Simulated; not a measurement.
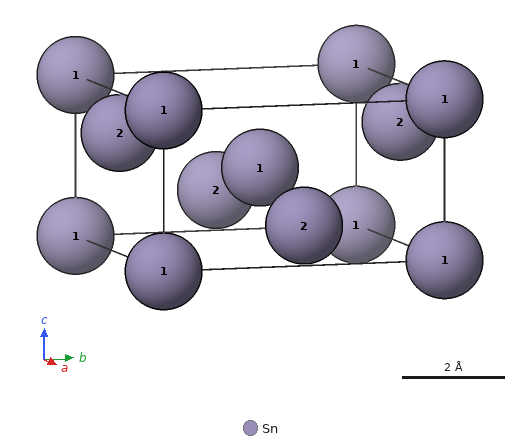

**Figure 1.** The structure as given in the input (spheres-only view of the cell 2 times as large as that of the calculation, set on its symmetry axes, seen slightly off an axis; atoms are numbered from 1 in the order of the input).

**Sn: field-gradient calculation**

The run: field-gradient calculation of Sn (I4₁/amd, 2 atoms in the cell). Method and program: DFT, PBE, PAW with the program's default frozen-core files, scalar-relativistic, no spin polarisation.

The structure derives from an entry of the Crystallography Open Database. It belongs to a series of runs on one base structure; here: equal xx and yy strain of -1 %, PAW files. Figures and captions count atoms from 1; the log counts them from 0 in places.

The program's output
```
Sn: output.efg is read without spin–orbit coupling, which moves field gradients at and beside such atoms by some per cent and up to a factor of two; PAW files take it under magnetization.noncollinear and magnetization.spin_orbit
Engine: dft, aarch64-unknown-linux-gnu
Pseudopotentials: kind: paw
Pseudopotential: Sn, paw, valence charge 14, recommended cutoff 420 eV (normal), Sn.paw
Functional definition: PBE
  parameter kappa = 0.804
  parameter beta = 0.06672455060314922
  exchange = pbe_x(kappa = kappa, mu = beta*pi^2/3)
  correlation = pbe_c(beta = beta)
Crystal: 2 atoms, lattice volume = 53.019 Å³
Basis set: ecut = 420 eV, 1045 PW (Γ), exchange–correlation on 60×60×60 points (8 copies of the dense FFT grid, shifted against one another)
Bands: 18, of which v1, the nominal top of the filled ones, is band 14 counted from 1 (13 counted from 0)
Symmetry: 16 space group operations
Space group: I41/amd (ITA 141), of the structure as read, at distance tolerance 3.8e-5 Å
k-points: 288 of 3375
Non-local potential: Sn, projectors of the file, l = 0: 2, l = 1: 2, l = 2: 2, l = 3: 2
PAW form: soft (Blöchl's): semilocal exchange-correlation on the pseudo side does not see the compensation charge
PAW one-centre angular grid: Sn, 590 points (default); XC on 64 Gauss nodes
Initial density: superposition of atomic densities (neutral atoms: chi_scale 0, normalization atom), corrected by the library's trained network
Initial wavefunctions: pseudopotential atomic-orbital guess
Functional: x = pbe(κ = 0.804, μ = 0.2195149727645171), c = pbe(β = 0.06672455060314922)
SCF iter   1: F=—  HF=-12048.299750 eV  |F-HF|=—  |Δ(HF+E_count)|=         —  Δρ=1.04e-3  dr2=3.00e-4  ethr=1.77e-3  ⟨swp⟩=6.0  Hψ=26442  notcnv=0
preconditioner: auto → Kerker (q_TF=auto, 2.453 Å⁻¹)  [metal: Δε(μ)=0.036 eV  Ē_g=20.363 eV  σ=0.050 eV  W_gap=0.18  n_scr=16 (ndim 8)  ℏωp=27.0 eV  f_vac=0.000  D(μ)=0.85/eV (n_scr^D=4)]
SCF iter   2: F=—  HF=-12048.298702 eV  |F-HF|=—  |Δ(HF+E_count)|=   1.05e-3  Δρ=6.66e-4  dr2=1.68e-4  ethr=1.07e-6  ⟨swp⟩=2.0  Hψ=11544  notcnv=0
SCF iter   3: F=—  HF=-12048.298702 eV  |F-HF|=—  |Δ(HF+E_count)|=   2.47e-7  Δρ=3.77e-4  dr2=5.44e-5  ethr=6.01e-7  ⟨swp⟩=2.1  Hψ=9222  notcnv=0
SCF iter   4: F=—  HF=-12048.298738 eV  |F-HF|=—  |Δ(HF+E_count)|=   3.55e-5  Δρ=1.56e-4  dr2=7.27e-6  ethr=1.94e-7  ⟨swp⟩=2.0  Hψ=9224  notcnv=0
SCF iter   5: F=—  HF=-12048.298732 eV  |F-HF|=—  |Δ(HF+E_count)|=   5.57e-6  Δρ=5.80e-5  dr2=1.03e-6  ethr=2.60e-8  ⟨swp⟩=2.0  Hψ=8060  notcnv=0
SCF iter   6: F=-12048.298732 eV  HF=-12048.298732 eV  |F-HF|=5.08e-9  |Δ(HF+E_count)|=   6.87e-7  Δρ=4.93e-6  dr2=7.54e-9  ethr=3.57e-10  ⟨swp⟩=7.1  Hψ=33936  notcnv=0
SCF 1 converged in 6 iterations: F = -12048.298732 eV  dr2 = 7.54e-9
  greatest PAW one-centre occupation: 0.991 electrons in one spin orbital (limit 2), on the Sn atom at site 1 (counted from 0), in its partial waves of l = 2
SCF converged after 6 iterations
Free energy (F): -12048.298732 eV
Harris-Foulkes:  -12048.298732 eV  (|F-HF|=5.08e-9)
Internal energy: -12048.291478 eV  (E = F + TS)
E sigma→0 (E₀):  -12048.295105 eV
Entropy (-TS):   -0.007254 eV (-3.627 meV/atom)
Fermi energy:    11.100072 eV
--- Per-component energies (eV) ---
  E_band       = -154.905407
  E_kinetic    = 374.277956
  E_local      = -1667.367194  (includes V_loc(G=0)·N_el)
  E_nonlocal   = -64.612765
  E_hartree    = 1053.135523
  E_xc         = -765.645095
  E_vxc        = -192.832825  (∫ρ·V_xc dr)
  E_paw        = -8272.696826  (= ΣΔE_a)
  E_vpaw       = -710.638846  (= ΣTr[D̂ρ^β])
  E_aug_tail   = -0.000001  (compensation charges beyond the density's cutoff)
  E_ewald      = -2705.383076
  E_smearing   = -0.007254  (= −TS)
  E_closure    = -0.000000  (closes the sum)
  Σ components = -12048.298732   (vs F -12048.298732, Δ=0.00e0)
--- Forces (eV/Å), atoms counted from 1 ---
  atom   1  Sn    -0.00000000     0.00000000     0.00000000
  atom   2  Sn     0.00000000     0.00000000     0.00000000
  max |Σ_I F_I| component: 1.73e-18 eV/Å
--- Stress (GPa, compression-positive) ---
        4.471294       0.000000       0.000000
        0.000000       4.471294      -0.000000
       -0.000000      -0.000000       2.846347
  P = ⅓ Tr σ = 3.9296 GPa (39.296 kbar)
--- PAW observables at the nuclei: V_zz in 10²¹ V/m², potentials from the cell's mean, atoms counted from 1 ---
  atom   1  Sn V_zz =    +5.026687   η = 0.0000   by run symmetry: allowed
            electrostatic potential = -8174.987081 V   contact ρ = 1236405.496042 e/Å³
  atom   2  Sn V_zz =    +5.026687   η = 0.0000   by run symmetry: allowed
            electrostatic potential = -8174.987081 V   contact ρ = 1236405.496042 e/Å³
--- Band table (eV; the first three rows and the last of 288) ---
  k-point 0: bands = ["-10.6020", "-10.4965", "-10.4669", "-10.4384", "-10.2918", "-10.2918", "-10.2791", "-10.2791", "-10.1795", "-10.0616", "-0.2098", "7.6577", "9.1020", "9.1020", "14.0773", "17.5454", "17.5454", "17.9356"]
  k-point 1: bands = ["-10.5981", "-10.4974", "-10.4635", "-10.4413", "-10.2937", "-10.2891", "-10.2778", "-10.2775", "-10.1820", "-10.0658", "-0.1686", "7.2203", "9.1512", "9.4562", "14.2723", "17.0688", "17.3047", "17.9676"]
  k-point 2: bands = ["-10.5864", "-10.4999", "-10.4538", "-10.4488", "-10.2997", "-10.2821", "-10.2744", "-10.2729", "-10.1891", "-10.0777", "-0.0448", "6.4076", "9.2985", "10.0321", "14.8441", "16.2626", "16.7145", "17.7995"]
  k-point 287: bands = ["-10.5140", "-10.5136", "-10.3248", "-10.3108", "-10.3029", "-10.2995", "-10.2876", "-10.2771", "-10.2734", "-10.2709", "3.4047", "3.5614", "6.1851", "6.3441", "16.0202", "16.0225", "20.6219", "20.8169"]
```

File rho_z.tsv
```
# z_ang	rho[e/angstrom^3]
# format = dft-planar-average/11
# lattice	-2.886691500	2.886691500	1.590650000
# lattice	2.886691500	-2.886691500	1.590650000
# lattice	2.886691500	2.886691500	-1.590650000
# sites	2
# site	50	0.000000000	0.000000000	0.000000000
# site	50	-0.000000000	2.886691500	0.795325000
0.000000	1.024771e0
0.146045	9.550953e-1
0.292089	7.805817e-1
0.438134	5.765559e-1
0.584179	4.061104e-1
0.730223	2.931230e-1
0.876268	2.313669e-1
1.022313	2.055907e-1
1.168357	2.055907e-1
1.314402	2.313669e-1
1.460447	2.931230e-1
1.606491	4.061104e-1
1.752536	5.765559e-1
1.898581	7.805817e-1
2.044625	9.550953e-1
2.190670	1.024771e0
2.336715	9.550953e-1
2.482760	7.805817e-1
2.628804	5.765559e-1
2.774849	4.061104e-1
2.920894	2.931230e-1
3.066938	2.313669e-1
3.212983	2.055907e-1
3.359028	2.055907e-1
3.505072	2.313669e-1
3.651117	2.931230e-1
3.797162	4.061104e-1
3.943206	5.765559e-1
4.089251	7.805817e-1
4.235296	9.550953e-1
```

File v_z.tsv
```
# z_ang	v_es[eV]	v_tot[eV]
# format = dft-planar-average/11
# xc	pbe
# density_cutoff_ev	1680
# datasets	Sn=:simpson_from_first_knot:soft
# lattice	-2.886691500	2.886691500	1.590650000
# lattice	2.886691500	-2.886691500	1.590650000
# lattice	2.886691500	2.886691500	-1.590650000
# sites	2
# site	50	0.000000000	0.000000000	0.000000000
# site	50	-0.000000000	2.886691500	0.795325000
0.000000	1.001090e1	-2.099740e0
0.146045	9.735057e0	-2.222025e0
0.292089	9.044130e0	-2.491487e0
0.438134	8.281122e0	-2.664254e0
0.584179	7.827689e0	-2.489382e0
0.730223	7.910295e0	-1.864765e0
0.876268	8.453369e0	-9.603707e-1
1.022313	9.014730e0	-2.439040e-1
1.168357	9.014730e0	-2.439040e-1
1.314402	8.453369e0	-9.603707e-1
1.460447	7.910295e0	-1.864765e0
1.606491	7.827689e0	-2.489382e0
1.752536	8.281122e0	-2.664254e0
1.898581	9.044130e0	-2.491487e0
2.044625	9.735057e0	-2.222025e0
2.190670	1.001090e1	-2.099740e0
2.336715	9.735057e0	-2.222025e0
2.482760	9.044130e0	-2.491487e0
2.628804	8.281122e0	-2.664254e0
2.774849	7.827689e0	-2.489382e0
2.920894	7.910295e0	-1.864765e0
3.066938	8.453369e0	-9.603707e-1
3.212983	9.014730e0	-2.439040e-1
3.359028	9.014730e0	-2.439040e-1
3.505072	8.453369e0	-9.603707e-1
3.651117	7.910295e0	-1.864765e0
3.797162	7.827689e0	-2.489382e0
3.943206	8.281122e0	-2.664254e0
4.089251	9.044130e0	-2.491487e0
4.235296	9.735057e0	-2.222025e0
```

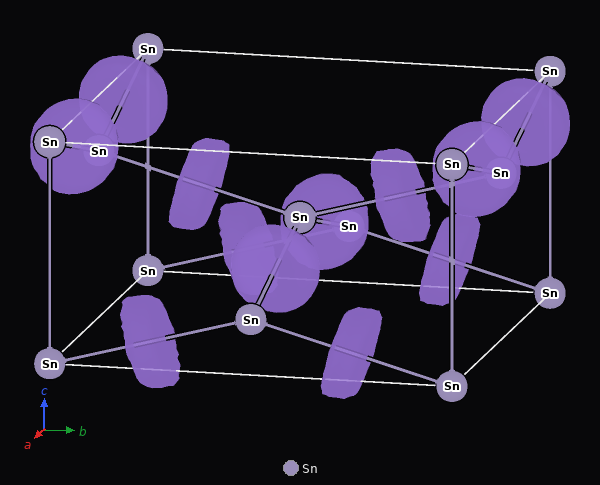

**Figure 2.** Isosurface of the electron localisation function at 0.45 (purple), seen slightly off an axis. Core shells and regions of very low density are left out. Sticks mark near contacts. The outline is the cell set on symmetry axes. Values along the shortest contacts: Sn–Sn (2.99 Å): the ELF is about 0.55 at the midpoint, which marks nearly free electrons, as in a simple metal. Sn–Sn (3.18 Å): the ELF is about 0.40 at the midpoint, as expected for nearly free electrons, as in a simple metal. In a PAW calculation such maps are meaningful between the atoms, not at the nuclei.

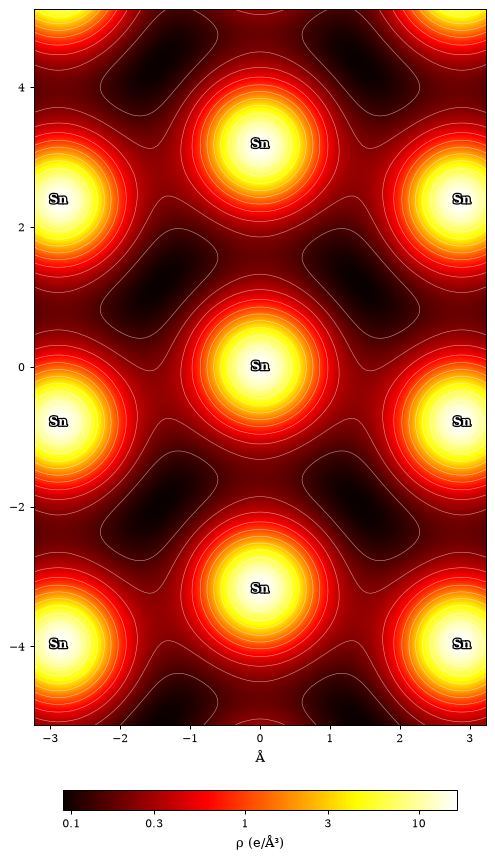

**Figure 3.** Valence pseudo-density on the (010) plane of the conventional cell. The section cuts through Sn sites. Sn–Sn (2.99 Å): ρ is about 0.26 e/Å³ halfway. Sn–Sn (3.18 Å): ρ is about 0.19 e/Å³ halfway. Away from the nuclei the density in this plane falls to 0.09 e/Å³ at its lowest.

This output came from the following input.

The input
```yaml
crystal:
  lattice:
    - [-2.8866915, 2.8866915, 1.59065]
    - [2.8866915, -2.8866915, 1.59065]
    - [2.8866915, 2.8866915, -1.59065]
  atoms:
    - { symbol: Sn, position: [0.0, 0.0, 0.0] }
    - { symbol: Sn, position: [0.75, 0.25, 0.5] }
kpoints:
  mp_grid: { grid: [15, 15, 15] }
scf:
  occupations: { method: fermi_dirac, width: 0.05 }
hamiltonian:
  xc: pbe
  pseudopotentials: { kind: paw }
output:
  forces: true
  stress: true
  eigenvalues: true
  efg: { contact_densities: true }
  write_density: true
  write_potential: true
  elf: true
  volumetric_format: npy
```

Launched with:
```bash
dft run input.yaml --threads 1 --pin off --max-ram 3072MiB --backend cpu --events-out ev --progress --plain --runs-dir out
```

Results in brief

| quantity | value |
| --- | --- |
| outcome | converged |
| space group (tolerance 0.01 Å) | I4₁/amd (141) |
| electrons treated | 28 |
| free energy | −12048.2987 eV |
| Fermi energy | 11.100 eV |
| pressure | 3.93 GPa |
| field gradient V_zz (10²¹ V/m²) | Sn 5.03, Sn 5.03 |
| largest force (length of the vector) | under 0.001 eV/Å |
| hardware | 1 thread of Arm Neoverse V1, 24 GiB of memory available, shared host |
| wall time | 20 s |
| peak memory | 0.49 GiB |

Notes

The program warns: the field gradients leave out spin–orbit coupling.
